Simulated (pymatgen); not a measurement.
# X-ray and neutron powder patterns of RbHg₂

RbHg₂ (space group Imma, No. 74); a = 5.407 Å, b = 8.457 Å and c = 9.220 Å (computed by DFT). The two patterns below are simulations from the same structure, for X-rays of 0.8266 Å and neutrons of 1.494 Å (without magnetic scattering). The axis d doesn’t depend on the wavelength, so lines of the same planes stand at the same place.

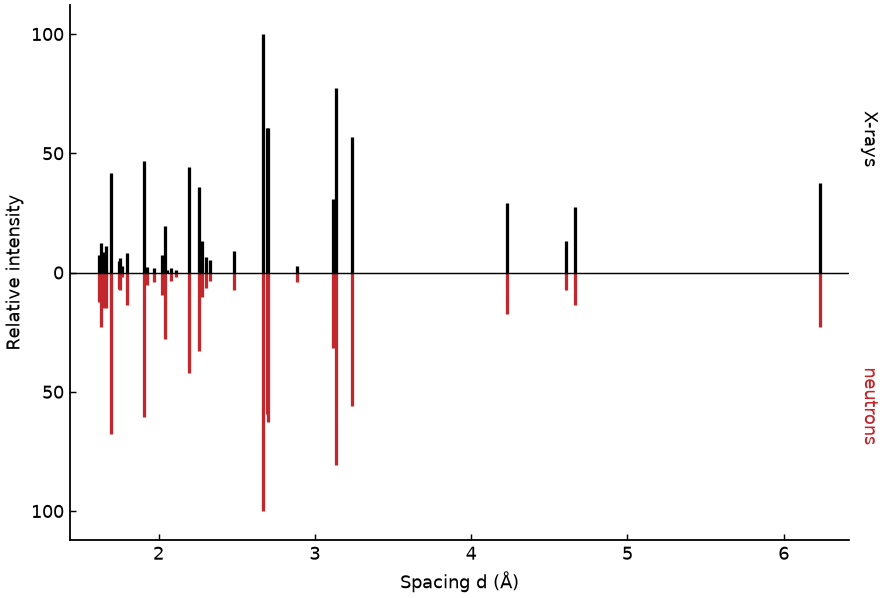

(103), at d = 2.672 Å, is the strongest line with both in the range shown. (134) goes from 42 % with X-rays to 68 % with neutrons. X-rays scatter from electrons, so Hg with 80 of them outweighs Rb with 37, and the atoms' scattering falls off towards small d. Neutrons scatter from nuclei, without such a fall-off, and with scattering lengths that have nothing to do with the number of electrons: 12.7 fm for Hg and 7.1 fm for Rb. The X-ray pattern was computed with B factors of 0.5 to 0.8 Å², the neutron pattern with a B factor of 0.3 Å². Both patterns are scaled to their strongest line in the range shown; lines under about 0.5 % are missing. The run says nothing on whether this crystal structure is the stable one.

Run times and hardware (pymatgen, RbHg2), all on 1 thread of Arm Neoverse V2, shared host:

| run | wall time |
| --- | --- |
| X-ray powder pattern | 1.2 s |
| neutron powder pattern | 1.2 s |
